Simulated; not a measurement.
# RbFeF3: which magnetic order is lowest, part 2 of 2

Aim: find out whether RbFeF3 carries moments, and which collinear order costs least.

Plane-wave spin-polarised DFT; first run at PBEsol with U = 4.5 eV on Fe d; each input names its own settings.

So far, largest site moment (μB): step 2 (start 1: ferro +) 3.50; step 3 (order 2, typed as antiferro q=(1/2,1/2,1/2) +−) 3.48.

## (4) Run 3 (antiferro q=(0,0,1/2) +−)

Level of this step: PBEsol with U = 4.5 eV on Fe d; plane-wave spin-polarised DFT, collinear, default PAW files, self-consistent single point.

A self-consistent run from these starting moments shows which magnetic state they lead to.

The shells start from the occupation matrices of the lowest run so far, in the hope that the orders share one orbital state.

The cell is doubled to 10 atoms to hold this order.

This run holds the same structure in another cell (a 8.441 → 4.221 Å, b 5.969 → 4.221 Å, c 5.969 → 8.441 Å, α 60.0 → 90.0°, β 45.0 → 90.0°, γ 45.0 → 90.0°).

input.yaml reads:

```yaml
crystal:
  lattice:
    - [4.220695, 0.0, 0.0]
    - [0.0, 4.220695, 0.0]
    - [0.0, 0.0, 8.44139]
  atoms:
    - { symbol: Rb, position: [0.0, 0.0, 0.0] }
    - { symbol: Rb, position: [0.0, 0.0, 0.5] }
    - { symbol: Fe, position: [0.5, 0.5, 0.25], spin: 4.0 }
    - { symbol: Fe, position: [0.5, 0.5, 0.75], spin: -4.0 }
    - { symbol: F, position: [0.0, 0.5, 0.25] }
    - { symbol: F, position: [0.0, 0.5, 0.75] }
    - { symbol: F, position: [0.5, 0.0, 0.25] }
    - { symbol: F, position: [0.5, 0.0, 0.75] }
    - { symbol: F, position: [0.5, 0.5, 0.0] }
    - { symbol: F, position: [0.5, 0.5, 0.5] }
magnetization:
  spin_polarized: true
kpoints:
  mp_grid: { grid: [6, 6, 3] }
hamiltonian:
  xc: pbesol
  hubbard:
    occupation_matrices:
      a1_more:
        matrix:
          - [0.9957, 0.0, 0.0, 0.0, 0.0]
          - [0.0, 0.998, 0.0, 0.0, 0.0]
          - [0.0, 0.0, 0.998, 0.0, 0.0]
          - [0.0, 0.0, 0.0, 0.9956, 0.0]
          - [0.0, 0.0, 0.0, 0.0, 0.998]
      a1_less:
        matrix:
          - [0.0927, 0.0024, 0.0, -0.0028, 0.0]
          - [0.0024, 0.0297, 0.0, 0.0042, 0.0]
          - [0.0, 0.0, 0.5129, 0.0, -0.4826]
          - [-0.0028, 0.0042, 0.0, 0.0895, 0.0]
          - [0.0, 0.0, -0.4826, 0.0, 0.5129]
    sites:
      - { site: 2, l: d, u_eff: 4.5, starting_ns: [{ spin: up, occupation_matrix: a1_more }, { spin: down, occupation_matrix: a1_less }] }
      - { site: 3, l: d, u_eff: 4.5, starting_ns: [{ spin: up, occupation_matrix: a1_less }, { spin: down, occupation_matrix: a1_more }] }
    projectors: ortho-atomic
scf:
  occupations: { method: fermi_dirac, width: 0.1 }
  lower_state_search: "off"
checkpoint:
  write: ground.run
  compress: false
  write_wavefunctions: false
  write_every: 100000
```

Run with:

```console
> dft run input.yaml --threads 8 --pin off --max-ram 15360MiB --backend cpu --events-out ev --progress --plain --runs-dir out
```

Numbers of over 12 decimals in the logs are rounded to 6 here.

Output:

```text
[...]
Crystal: 10 atoms, lattice volume = 150.377 Å³
Basis set: ecut = 420 eV, 2881 PW (Γ)
Bands: 60, of which v1, the nominal top of the filled ones, is band 46 counted from 1 (45 counted from 0)
Symmetry: 4 space group operations
k-points: 40 of 108
[...]
Starting moments: Σ|m| = 8 μB on 2 of 10 sites
[...]
Free energy (F): -20138.515758 eV
[...]
Internal energy: -20138.515758 eV  (E = F + TS)
E sigma→0 (E₀):  -20138.515758 eV
Entropy (-TS):   -0.000000 eV (-0.000 meV/atom)
Fermi energy:    7.575691 eV
[...]
--- Specified on-site occupations, and those of the state reported ---
  electrons in the specified blocks: 12.4460 specified, 12.4361 found
[...]
Occupation matrices written to <dir>
[key lines of the parts left out:]
SCF converged after 13 iterations
Magnetization: 0.0000 μB (46.0000 up, 46.0000 down)
```

Run time: 6.6 s. Hardware: 8 threads of Intel Xeon at 2.70GHz, shared host; peak memory 1.1 GiB; 42 s of CPU time.

Site moment by atom:

```
atom  site moment (μB)
 Rb1              0.00
 Rb2              0.00
 Fe3              3.49
 Fe4             -3.49
  F5              0.05
  F6             -0.05
  F7              0.04
  F8             -0.04
  F9              0.00
 F10              0.00
```

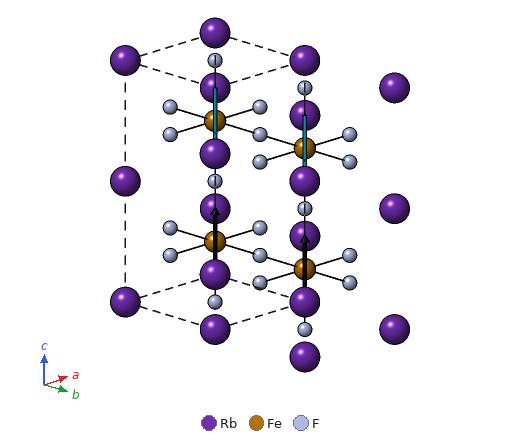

Site moment as arrows, the longest 3.49 μB. Up and down stand for the sign. Arrows give size and sign along the axis of quantisation, drawn up and down the page. The two directions have two colours. 1×2×1 cells are drawn. Some periodic images of atoms are drawn too.

The run ends antiferromagnetic, with moments up to 3.49 μB, 2.25 meV an atom below the first run in free energy.

## (5) Run 4 (antiferro q=(0,1/2,1/2) +−)

The density is converged from the given moments; the state reached depends on that start.

To compare like with like, the orbital state of the lowest run so far is carried over.

The cell is doubled to 10 atoms to hold this order.

This run holds the same structure in another cell (b 4.221 → 8.441 Å, c 8.441 → 5.969 Å, α 90.0 → 45.0°).

input.yaml, the sections that differ from step 4:

```yaml
crystal:
  lattice:
    - [4.220695, 0.0, 0.0]
    - [0.0, 8.44139, 0.0]
    - [0.0, 4.220695, 4.220695]
  atoms:
    - { symbol: Rb, position: [0.0, 0.0, 0.0] }
    - { symbol: Rb, position: [0.0, 0.5, 0.0] }
    - { symbol: Fe, position: [0.5, 0.0, 0.5], spin: 4.0 }
    - { symbol: Fe, position: [0.5, 0.5, 0.5], spin: -4.0 }
    - { symbol: F, position: [0.0, 0.0, 0.5] }
    - { symbol: F, position: [0.0, 0.5, 0.5] }
    - { symbol: F, position: [0.5, 0.75, 0.5] }
    - { symbol: F, position: [0.5, 0.25, 0.5] }
    - { symbol: F, position: [0.5, 0.25, 0.0] }
    - { symbol: F, position: [0.5, 0.75, 0.0] }
kpoints:
  mp_grid: { grid: [6, 3, 6] }
# magnetization, hamiltonian, scf, checkpoint: as in step 4
```

Output:

```text
[...]
Crystal: 10 atoms, lattice volume = 150.377 Å³
Basis set: ecut = 420 eV, 2911 PW (Γ)
Bands: 60, of which v1, the nominal top of the filled ones, is band 46 counted from 1 (45 counted from 0)
Symmetry: 4 space group operations
k-points: 40 of 108
[...]
Starting moments: Σ|m| = 8 μB on 2 of 10 sites
[...]
Free energy (F): -20138.536813 eV
[...]
Internal energy: -20138.536813 eV  (E = F + TS)
E sigma→0 (E₀):  -20138.536813 eV
Entropy (-TS):   -0.000000 eV (-0.000 meV/atom)
Fermi energy:    7.544922 eV
[...]
--- Specified on-site occupations, and those of the state reported ---
  electrons in the specified blocks: 12.4460 specified, 12.4446 found
[...]
Occupation matrices written to <dir>
[key lines of the parts left out:]
SCF converged after 13 iterations
Magnetization: 0.0000 μB (46.0000 up, 46.0000 down)
```

Run time: 5.8 s. Hardware: 8 threads; peak memory 1.2 GiB; 36 s of CPU time.

The run ends antiferromagnetic, with moments up to 3.49 μB, 4.36 meV an atom below the first run in free energy.

## (6) Order 5, typed as ferro +

The same order again, its shells started from the orbital state of the lowest run.

input.yaml reads:

```yaml
crystal:
  lattice:
    - [4.220695, 0.0, 0.0]
    - [0.0, 4.220695, 0.0]
    - [0.0, 0.0, 4.220695]
  atoms:
    - { symbol: Rb, position: [0.0, 0.0, 0.0] }
    - { symbol: Fe, position: [0.5, 0.5, 0.5], spin: 4.0 }
    - { symbol: F, position: [0.0, 0.5, 0.5] }
    - { symbol: F, position: [0.5, 0.0, 0.5] }
    - { symbol: F, position: [0.5, 0.5, 0.0] }
magnetization:
  spin_polarized: true
kpoints:
  mp_grid: { grid: [6, 6, 6] }
hamiltonian:
  xc: pbesol
  hubbard:
    occupation_matrices:
      a1_more:
        matrix:
          - [0.9957, 0.0, 0.0, 0.0, 0.0]
          - [0.0, 0.998, 0.0, 0.0, 0.0]
          - [0.0, 0.0, 0.998, 0.0, 0.0]
          - [0.0, 0.0, 0.0, 0.9956, 0.0]
          - [0.0, 0.0, 0.0, 0.0, 0.998]
      a1_less:
        matrix:
          - [0.0927, 0.0024, 0.0, -0.0028, 0.0]
          - [0.0024, 0.0297, 0.0, 0.0042, 0.0]
          - [0.0, 0.0, 0.5129, 0.0, -0.4826]
          - [-0.0028, 0.0042, 0.0, 0.0895, 0.0]
          - [0.0, 0.0, -0.4826, 0.0, 0.5129]
    sites:
      - { site: 1, l: d, u_eff: 4.5, starting_ns: [{ spin: up, occupation_matrix: a1_more }, { spin: down, occupation_matrix: a1_less }] }
    projectors: ortho-atomic
scf:
  occupations: { method: fermi_dirac, width: 0.1 }
  lower_state_search: "off"
checkpoint:
  write: ground.run
  compress: false
  write_wavefunctions: false
  write_every: 100000
```

Output:

```text
[...]
Crystal: 5 atoms, lattice volume = 75.189 Å³
Basis set: ecut = 420 eV, 1419 PW (Γ)
Bands: 30, of which v1, the nominal top of the filled ones, is band 23 counted from 1 (22 counted from 0)
Symmetry: 4 space group operations
k-points: 80 of 216
[...]
Starting moments: Σ|m| = 4 μB on 1 of 5 sites
[...]
Free energy (F): -10069.246615 eV
[...]
Internal energy: -10069.246615 eV  (E = F + TS)
E sigma→0 (E₀):  -10069.246615 eV
Entropy (-TS):   -0.000000 eV (-0.000 meV/atom)
Fermi energy:    7.515433 eV
[...]
--- Specified on-site occupations, and those of the state reported ---
  electrons in the specified blocks: 6.2230 specified, 6.2134 found
[...]
Occupation matrices written to <dir>
[key lines of the parts left out:]
SCF converged after 13 iterations
Magnetization: 4.0000 μB (25.0000 up, 21.0000 down)
```

Elapsed: 5.1 s, on 8 threads; peak memory 0.67 GiB; 31 s of CPU time.

The run ends ferromagnetic, with moments up to 3.50 μB.

It ends on the same state as the earlier run of this order.

## (7) Energies of the orders

Lowest of the starts tried; no proof of the ground state. Ranking, by row:

| typed order | final state | order kept | energy over the lowest (meV an atom) | energy (meV a magnetic atom) | largest moment (μB) | net moment (μB a cell) | atoms |
| --- | --- | --- | --- | --- | --- | --- | --- |
| antiferro q=(1/2,1/2,1/2) +- | antiferromagnetic | yes | 0 | 0 | 3.48 | 0 | 10 |
| antiferro q=(0,1/2,1/2) +- | antiferromagnetic | yes | 1.895 | 9.474 | 3.487 | 0 | 10 |
| antiferro q=(0,0,1/2) +- | antiferromagnetic | yes | 4 | 20 | 3.495 | 0 | 10 |
| ferro + | ferromagnetic | yes | 6.253 | 31.27 | 3.503 | 4 | 5 |

## (8) Against a Heisenberg model

Couplings from a run on the lowest state (constrained moments), the nearest shells, then any above a tenth of the largest J:

| pair | distance (Å) | mean J (meV) | range within the shell (meV) |
| --- | --- | --- | --- |
| Fe–Fe | 4.22 | -2.61 | 0.011 |
| Fe–Fe | 5.97 | -0.0333 | 0.0071 |
| Fe–Fe | 7.31 | -8.8e-4 | 0 |
| Fe–Fe | 8.44 | 0.0140 | 0 |
| Fe–Fe | 9.44 | 1.8e-4 | 0 |

With E = −Σ J e·e over ordered pairs, summed pair by pair out to 10.34 Å, the orders cost (meV a magnetic atom):

| typed order | self-consistent | from the couplings |
| --- | --- | --- |
| antiferro q=(1/2,1/2,1/2) +- | 0.0 | 0.0 |
| antiferro q=(0,1/2,1/2) +- | 9.5 | 9.9 |
| antiferro q=(0,0,1/2) +- | 20.0 | 20.4 |
| ferro + | 31.3 | 31.4 |

## (9) Results

```json
{
 "lowest state found": "antiferromagnetic (typed antiferro q=(1/2,1/2,1/2) +−)",
 "largest site moment in that state": "3.48 μB",
 "net moment a cell in that state": "0 μB",
 "next state": "antiferromagnetic, 9.47 meV a magnetic atom higher"
}
```

In words: Of the runs that finished, the antiferromagnetic state from the start «antiferro q=(1/2,1/2,1/2) +−» lies lowest, with moments up to 3.48 μB, 9.5 meV a magnetic atom below the next, another antiferromagnetic state. The moments on Fe change by no more than 1 % between the orders, so they keep their size. The couplings rank the orders as the self-consistent runs do; the largest miss is 0.463 meV, on an order at 9.47 meV.

**Limits.** Only 4 distinct collinear end states were compared; further patterns, canted and longer-period orders are not in the ranking. The cell is a computed entry of a database, at its computed volume; whether it is the phase that this substance takes at low temperature was not checked, so the results belong to this structure alone. The program's own search for lower states was off in the run that this rests on.

[Logs and program files are shortened in this print: banners, set-up blocks, solver, clock and traceback lines can be left out without a mark of their own.]

[Logs are printed without paths, hosts, clocks, repeated set-up lines and the standing remarks that a program may print on its own settings, such as how far it seeks lower states.]

[Hosts, paths, dates, database ids (printed as entryN), source tags and the programs' standing remarks are cut or masked in the printed files.]

[Where a cell is said to come from a database of computed structures, the database is the Materials Project.]
